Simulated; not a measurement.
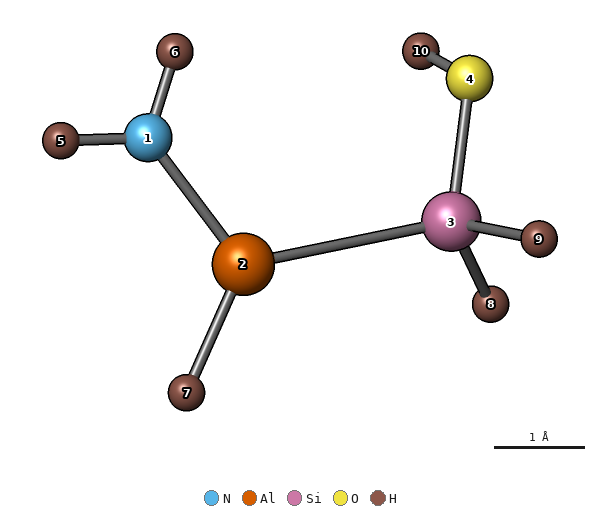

Fig. 1: The starting structure (ball-and-stick view, seen at a tilt; atoms are numbered from 1 in the order of the input). Sticks mark near contacts. Bond lengths as drawn: Al–H 1.59 Å, Al–N 1.77 Å, Al–Si 2.47 Å, H–N 1.01 Å, H–O 0.96 Å, H–Si 1.49 to 1.50 Å and O–Si 1.67 Å.

# AlSiNH6O: molecular dynamics (part 1 of 2)

System: AlSiNH6O.
Method: RKS r2SCAN-rvv10/def2-SVP.

The geometry comes from this level: PBE0-D4/def2-TZVP. Figures and captions count atoms from 1; the log counts them from 0 in places.

The input
```yaml
crystal:
  periodic: [false, false, false]
  atoms:
    - {symbol: N, position_ang: [-0.443456, 1.949836, -0.485909]}
    - {symbol: Al, position_ang: [0.161371, 0.932523, 0.830955]}
    - {symbol: Si, position_ang: [0.498125, -1.448376, 0.284802]}
    - {symbol: O, position_ang: [-0.117796, -1.843158, -1.212395]}
    - {symbol: H, position_ang: [-0.638774, 2.936041, -0.417004]}
    - {symbol: H, position_ang: [-0.588291, 1.632558, -1.431226]}
    - {symbol: H, position_ang: [0.407642, 1.632878, 2.235767]}
    - {symbol: H, position_ang: [-0.081863, -2.341329, 1.338209]}
    - {symbol: H, position_ang: [1.942764, -1.801076, 0.197565]}
    - {symbol: H, position_ang: [-1.056522, -1.700997, -1.337862]}
basis:
  gaussian: {orbitals: def2-SVP}
hamiltonian: {xc: {name: r2SCAN}, dispersion: rvv10}
md: {timestep: 2 fs, n_steps: 20, ensemble: nvt_langevin, temperature: 1500, initial_velocities: maxwell_boltzmann, friction: 0.01, seed: 704}
```

Command:
```bash
dft run in.yaml --threads 2 --pin off --events-out ev --progress --plain --max-ram 4352MiB
```

What the program printed
```
Functional definition: r2SCAN+rVV10
  name "r2SCAN+rVV10"
  cite "Furness, Kaplan, Ning, Perdew & Sun, J. Phys. Chem. Lett. 11, 8208 (2020) doi:10.1021/acs.jpclett.0c02405"
  cite "Furness, Kaplan, Ning, Perdew & Sun, J. Phys. Chem. Lett. 11, 9248 (2020) doi:10.1021/acs.jpclett.0c03077"
  cite "Vydrov & Van Voorhis, J. Chem. Phys. 133, 244103 (2010) doi:10.1063/1.3521275"
  cite "Sabatini, Gorni & de Gironcoli, Phys. Rev. B 87, 041108(R) (2013) doi:10.1103/PhysRevB.87.041108"
  cite "Ning et al., Phys. Rev. B 106, 075422 (2022) doi:10.1103/PhysRevB.106.075422"
  parent "r2scan"
  parameter k0 = 0.174
  parameter k1 = 0.065
  parameter a1 = 4.9479
  exchange = r2scan_x(k0 = k0, k1 = k1, a1 = a1)
  correlation = r2scan_c + rvv10(11.95, 0.0093)
1052 factors; their error is unknown
mean field evaluation 1: about -18086.7028 eV, gradient 7.7e1 eV
mean field evaluation 2: about -18028.5556 eV, gradient 1.6e2 eV
mean field evaluation 4: about -18098.0846 eV, gradient 4.9e0 eV
mean field evaluation 8: about -18098.1853 eV, gradient 1.9e-1 eV
mean field evaluation 16: about -18098.1204 eV, gradient 7.7e-5 eV
mean field -18098.12041425 eV, -665.0936578771 hartree, gradient 7.7e-5 eV, S^2 0.000000; 0 other end points of the search recorded, 0 dependent functions left out
the calculation of the forces begins
reference -18098.12042628 eV, -665.0936583191 hartree; 24, 24 occupied and 70, 70 virtual orbitals, 1052 factors
md step     0: t =     0.00 fs  T =  1350.0 K  F+E_penalty+E_count = -18098.12041425 eV  E_kin = 1.745010 eV  (26 SCF iters)
these checks for a lower state are left out or cut short: starts, cluster_reference, orbital_swaps, neighbouring_geometries, increment
1052 factors; their error is unknown
mean field -18097.52064074 eV, -665.0716166072 hartree, gradient 1.4e-5 eV, S^2 0.000000; 0 other end points of the search recorded, 0 dependent functions left out
[... from here on the field's lines of each further geometry are left out, up to the last ...]
md step     1: t =     2.00 fs  T =  1110.0 K  F+E_penalty+E_count = -18097.52064074 eV  E_kin = 1.434776 eV  (28 SCF iters)
md step     2: t =     4.00 fs  T =  1084.4 K  F+E_penalty+E_count = -18097.63096210 eV  E_kin = 1.401647 eV  (28 SCF iters)
md step     3: t =     6.00 fs  T =   661.5 K  F+E_penalty+E_count = -18097.15531904 eV  E_kin = 0.855107 eV  (36 SCF iters)
md step     4: t =     8.00 fs  T =   818.1 K  F+E_penalty+E_count = -18097.52219452 eV  E_kin = 1.057491 eV  (28 SCF iters)
md step     5: t =    10.00 fs  T =   538.6 K  F+E_penalty+E_count = -18096.93333435 eV  E_kin = 0.696244 eV  (28 SCF iters)
md step     6: t =    12.00 fs  T =   650.8 K  F+E_penalty+E_count = -18097.18808790 eV  E_kin = 0.841264 eV  (29 SCF iters)
md step     7: t =    14.00 fs  T =   425.5 K  F+E_penalty+E_count = -18096.87863972 eV  E_kin = 0.549960 eV  (29 SCF iters)
md step     8: t =    16.00 fs  T =   608.9 K  F+E_penalty+E_count = -18097.23214050 eV  E_kin = 0.787036 eV  (31 SCF iters)
md step     9: t =    18.00 fs  T =   693.3 K  F+E_penalty+E_count = -18097.09208288 eV  E_kin = 0.896096 eV  (28 SCF iters)
md step    10: t =    20.00 fs  T =   720.4 K  F+E_penalty+E_count = -18097.19514960 eV  E_kin = 0.931152 eV  (28 SCF iters)
md step    11: t =    22.00 fs  T =   803.8 K  F+E_penalty+E_count = -18097.22759945 eV  E_kin = 1.039033 eV  (29 SCF iters)
md step    12: t =    24.00 fs  T =   944.4 K  F+E_penalty+E_count = -18097.26742517 eV  E_kin = 1.220732 eV  (30 SCF iters)
md step    13: t =    26.00 fs  T =  1043.3 K  F+E_penalty+E_count = -18097.38684566 eV  E_kin = 1.348553 eV  (28 SCF iters)
md step    14: t =    28.00 fs  T =   836.8 K  F+E_penalty+E_count = -18097.06644221 eV  E_kin = 1.081588 eV  (28 SCF iters)
md step    15: t =    30.00 fs  T =   808.0 K  F+E_penalty+E_count = -18097.10157444 eV  E_kin = 1.044381 eV  (28 SCF iters)
md step    16: t =    32.00 fs  T =   784.5 K  F+E_penalty+E_count = -18097.04363773 eV  E_kin = 1.014107 eV  (29 SCF iters)
md step    17: t =    34.00 fs  T =   730.8 K  F+E_penalty+E_count = -18097.08115762 eV  E_kin = 0.944636 eV  (28 SCF iters)
md step    18: t =    36.00 fs  T =   885.6 K  F+E_penalty+E_count = -18097.09135824 eV  E_kin = 1.144763 eV  (28 SCF iters)
md step    19: t =    38.00 fs  T =  1070.2 K  F+E_penalty+E_count = -18097.30726639 eV  E_kin = 1.383276 eV  (29 SCF iters)
the calculation of the forces begins
reference -18097.17407577 eV, -665.0588805794 hartree; 24, 24 occupied and 70, 70 virtual orbitals, 1052 factors
1052 factors; their error is unknown
mean field evaluation 192: about -18097.1741 eV, gradient 2.7e-3 eV
mean field -18097.17406345 eV, -665.0588801267 hartree, gradient 1.2e-5 eV, S^2 0.000000; 1 other end points of the search recorded, 0 dependent functions left out
the calculation of the forces begins
reference -18097.17407577 eV, -665.0588805794 hartree; 24, 24 occupied and 70, 70 virtual orbitals, 1052 factors
md step    20: t =    40.00 fs  T =   871.8 K  F+E_penalty+E_count = -18097.17406345 eV  E_kin = 1.126900 eV  (29 SCF iters)
```

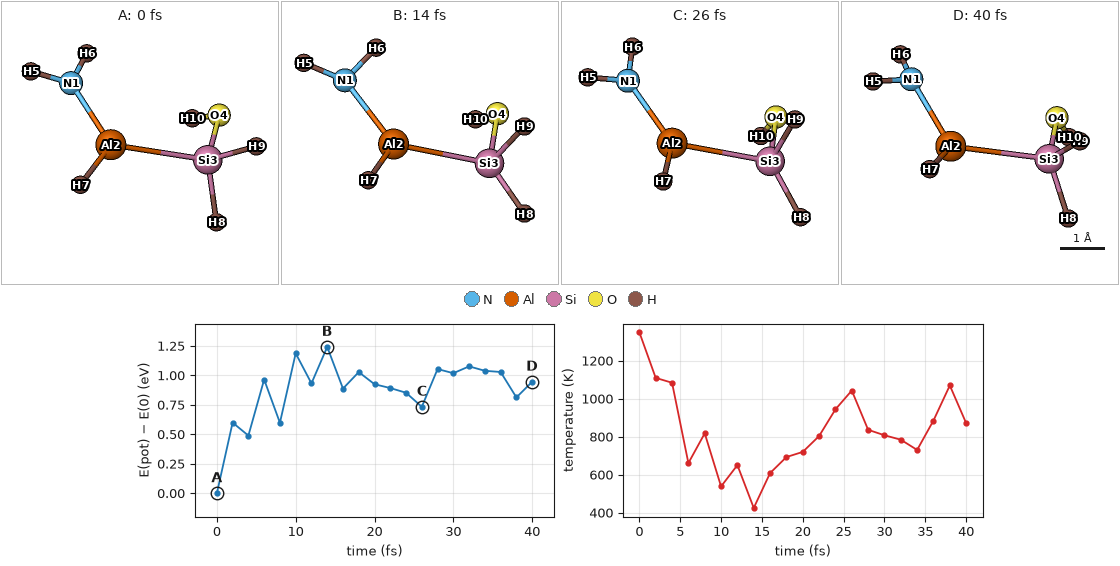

Fig. 2: Frames of the molecular dynamics (ball-and-stick, seen at a tilt) above the curves, on which the letters mark them. The trajectory kept here has 21 frames over 40 fs. The temperature starts at 1350 K, ranges from 425 to 1350 K and averages 864 K over the second half. The potential energy ends 0.946 eV above its first value. After an unweighted best fit of the last frame on the first, the root-mean-square displacement is 0.43 Å, and H10 has moved furthest (0.86 Å).

```
Total energy: -18097.17407577 eV, -665.0588805794 hartree
Atom 0 at    -0.087012     2.041741    -0.374338 Å, force    -3.102538     0.769127    -2.046703 eV/Å
Atom 1 at     0.199897     0.738214     0.828086 Å, force     0.901210     0.801293     0.192521 eV/Å
Atom 2 at     0.617313    -1.525060     0.147581 Å, force     0.604194     0.754728     0.033623 eV/Å
Atom 3 at    -0.194529    -1.779416    -1.306471 Å, force    -0.968506    -1.502601    -0.373882 eV/Å
Atom 4 at    -0.095322     2.942612     0.134991 Å, force     0.047525    -0.216130    -0.598343 eV/Å
Atom 5 at    -0.862796     2.132693    -1.215096 Å, force     2.740280    -0.429923     2.800066 eV/Å
Atom 6 at     1.052796     1.463354     2.050163 Å, force    -0.504502    -0.413278    -0.223482 eV/Å
Atom 7 at     0.270448    -2.570948     1.095993 Å, force    -0.111979    -0.732343     0.535026 eV/Å
Atom 8 at     2.215404    -1.413376     0.211500 Å, force    -1.223008    -0.464935    -0.590602 eV/Å
Atom 9 at    -0.879087    -2.520040    -1.366388 Å, force     1.617323     1.434062     0.271776 eV/Å
Dipole moment:    -0.622579    -0.158103    -0.056872 e Å
```

Trajectory as extended XYZ (Å, eV, eV/Å), 20 of the 21 frames kept, from step=0 to step=20
```
10
Properties=species:S:1:pos:R:3:forces:R:3 step=0 time_fs=0.0 energy=-18098.12041 temperature=1350.0
N    -0.4435    1.9498   -0.4859    0.0958  -0.1802   0.2549
Al    0.1614    0.9325    0.8310    0.0725  -0.1937   0.1175
Si    0.4981   -1.4484    0.2848    0.1295   0.2134   0.4186
O    -0.1178   -1.8432   -1.2124    0.0740  -0.1393  -0.5546
H    -0.6388    2.9360   -0.4170   -0.0954   0.4040  -0.0288
H    -0.5883    1.6326   -1.4312   -0.0758  -0.0830  -0.3969
H     0.4076    1.6329    2.2358    0.0034   0.0391   0.0390
H    -0.0819   -2.3413    1.3382   -0.0253  -0.0900   0.1540
H     1.9428   -1.8011    0.1976    0.1239  -0.0238   0.0245
H    -1.0565   -1.7010   -1.3379   -0.3026   0.0535  -0.0283
10
Properties=species:S:1:pos:R:3:forces:R:3 step=1 time_fs=2.0 energy=-18097.52064 temperature=1110.0
N    -0.4402    1.9758   -0.4925    0.1691   2.0935   4.1678
Al    0.1714    0.9179    0.8257   -0.2761   0.5025   0.1249
Si    0.4955   -1.4566    0.3006   -0.4249  -0.3529   0.1371
O    -0.1333   -1.8388   -1.2288   -4.3019   0.4415  -0.7824
H    -0.6792    2.9922   -0.4461    0.3503  -1.1501   0.1555
H    -0.4991    1.7060   -1.3937   -0.3313  -1.3336  -4.1107
H     0.4076    1.6270    2.2554   -0.0289  -0.1162  -0.2218
H     0.0423   -2.4479    1.4059    0.1392   0.4886  -0.5138
H     1.9580   -1.6910    0.1441    0.1421  -0.1223  -0.0243
H    -1.2154   -1.7108   -1.4151    4.5625  -0.4510   1.0678
10
Properties=species:S:1:pos:R:3:forces:R:3 step=2 time_fs=4.0 energy=-18097.63096 temperature=1084.4
N    -0.4363    2.0091   -0.4869    0.0320   0.2814  -1.3489
Al    0.1786    0.9018    0.8184   -0.5385   1.0104   0.0338
Si    0.4941   -1.4680    0.3162   -0.5094  -0.8143  -0.4454
O    -0.1573   -1.8325   -1.2490   -2.9971   0.3058   0.1115
H    -0.6885    3.0354   -0.4787    0.4956  -1.5720   0.1864
H    -0.4190    1.6979   -1.5028   -0.1606   0.4755   1.6061
H     0.4171    1.6220    2.2491   -0.0244  -0.1956  -0.2538
H     0.1675   -2.5361    1.4550    0.0910   0.8815  -0.9603
H     1.9709   -1.6052    0.0976   -0.0088  -0.1644  -0.0175
H    -1.1963   -1.7437   -1.4514    3.6202  -0.2083   1.0882
10
Properties=species:S:1:pos:R:3:forces:R:3 step=3 time_fs=6.0 energy=-18097.15532 temperature=661.5
N    -0.4285    2.0422   -0.4842    0.7224  -1.9080  -2.7469
Al    0.1795    0.8848    0.8132   -0.7611   1.4175  -0.3142
Si    0.4948   -1.4794    0.3298   -0.3348  -1.0836  -1.2592
O    -0.1840   -1.8260   -1.2661    8.3339  -0.3201   3.1949
H    -0.6722    3.0418   -0.5035    0.2696  -0.5682   0.1492
H    -0.3407    1.6781   -1.5524   -0.4790   1.2329   3.2357
H     0.4315    1.6128    2.2166    0.0159  -0.1643  -0.0193
H     0.2904   -2.6007    1.4626   -0.0886   1.0255  -1.0847
H     1.9785   -1.5497    0.0500   -0.1862  -0.1480   0.0446
H    -1.0269   -1.7779   -1.4457   -7.4921   0.5161  -1.2000
10
Properties=species:S:1:pos:R:3:forces:R:3 step=4 time_fs=8.0 energy=-18097.52220 temperature=818.1
N    -0.4179    2.0712   -0.4907    1.2853  -3.6713  -0.7014
Al    0.1785    0.8666    0.8081   -0.9474   1.7162  -0.7896
Si    0.4978   -1.4902    0.3386   -0.0793  -0.9654  -1.7680
O    -0.1886   -1.8209   -1.2726    0.9696   0.0678   1.6471
H    -0.6523    3.0320   -0.5257   -0.1479   1.2021   0.1555
H    -0.2829    1.6936   -1.4725   -0.5049   0.7883   1.3077
H     0.4544    1.5895    2.1704    0.0923  -0.0013   0.4214
H     0.4119   -2.6292    1.4320   -0.3065   0.8650  -0.8437
H     1.9811   -1.5179   -0.0034   -0.2928  -0.0926   0.1090
H    -1.1311   -1.7809   -1.4693   -0.0685   0.0913   0.4620
10
Properties=species:S:1:pos:R:3:forces:R:3 step=5 time_fs=10.0 energy=-18096.93333 temperature=538.6
N    -0.4033    2.0930   -0.4990    0.0385  -0.3441   6.7883
Al    0.1801    0.8498    0.7985   -1.0353   1.9432  -0.9523
Si    0.5015   -1.5008    0.3428   -0.1327  -0.4173  -2.3741
O    -0.1888   -1.8138   -1.2736   -2.7169   0.1660   0.8771
H    -0.6340    3.0655   -0.5404    0.0166   0.5409   0.2186
H    -0.2528    1.7248   -1.3219    0.6252  -2.1902  -6.2934
H     0.4960    1.5618    2.1338    0.1572   0.1157   0.7224
H     0.5150   -2.6268    1.3635   -0.4832   0.2845  -0.2070
H     1.9590   -1.4945   -0.0497   -0.0226  -0.0199   0.0844
H    -1.2320   -1.7688   -1.4653    3.5532  -0.0788   1.1361
```

Cost: the run behind this (10 atoms in its input) needed 99 s (wall time) on 2 threads of Arm Neoverse V2. The host was shared with other jobs. The program was a development build.
